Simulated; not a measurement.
# Electron bands of CaC₂

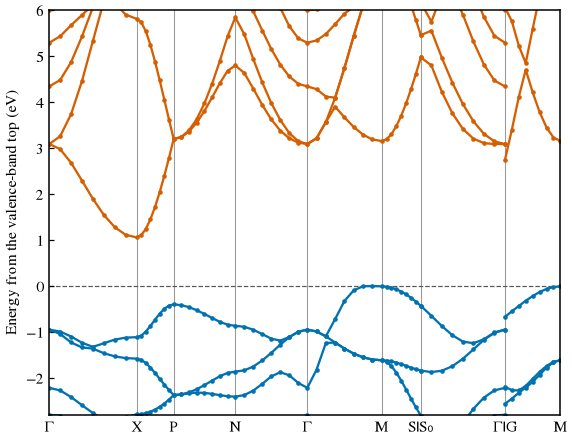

CaC₂ in the tetragonal space group I4/mmm, with a = 3.820 Å and c = 6.338 Å. The bands below were computed with PBEsol (a plane-wave cutoff of 420 eV and 10 × 10 × 10 k-points). Dots are the computed points. Zero is the top of the valence band.

Along this path the valence-band top lies between M and Γ (about 12 % of the way from M) and the conduction-band bottom at X. The gap between them is 1.06 eV and indirect; the smallest vertical gap is 2.17 eV, at X. PBEsol as a rule gives too small a gap, so the measured one is probably larger. Whether CaC₂ takes this structure at room conditions isn't tested here.

| point | highest filled (eV) | lowest empty (eV) | difference (eV) |
| --- | --- | --- | --- |
| Γ | −0.95 | 3.09 | 4.04 |
| X | −1.11 | 1.06 | 2.17 |
| P | −0.40 | 3.20 | 3.60 |
| N | −0.87 | 4.80 | 5.67 |
| M | −0.01 | 3.16 | 3.16 |
| S | −0.43 | 4.98 | 5.41 |
| S₀ | −0.43 | 4.98 | 5.41 |
| G | −0.67 | 2.74 | 3.41 |

The run (SCF, dense-mesh levels and bands, from a saved state, PBEsol, CaC2, 3 atoms, k-mesh 10×10×10, cutoff 420 eV, dense mesh 16×16×16) took 3.8 s on 4 threads of Arm Neoverse V1, shared host. The earlier runs whose files it reads are not counted.
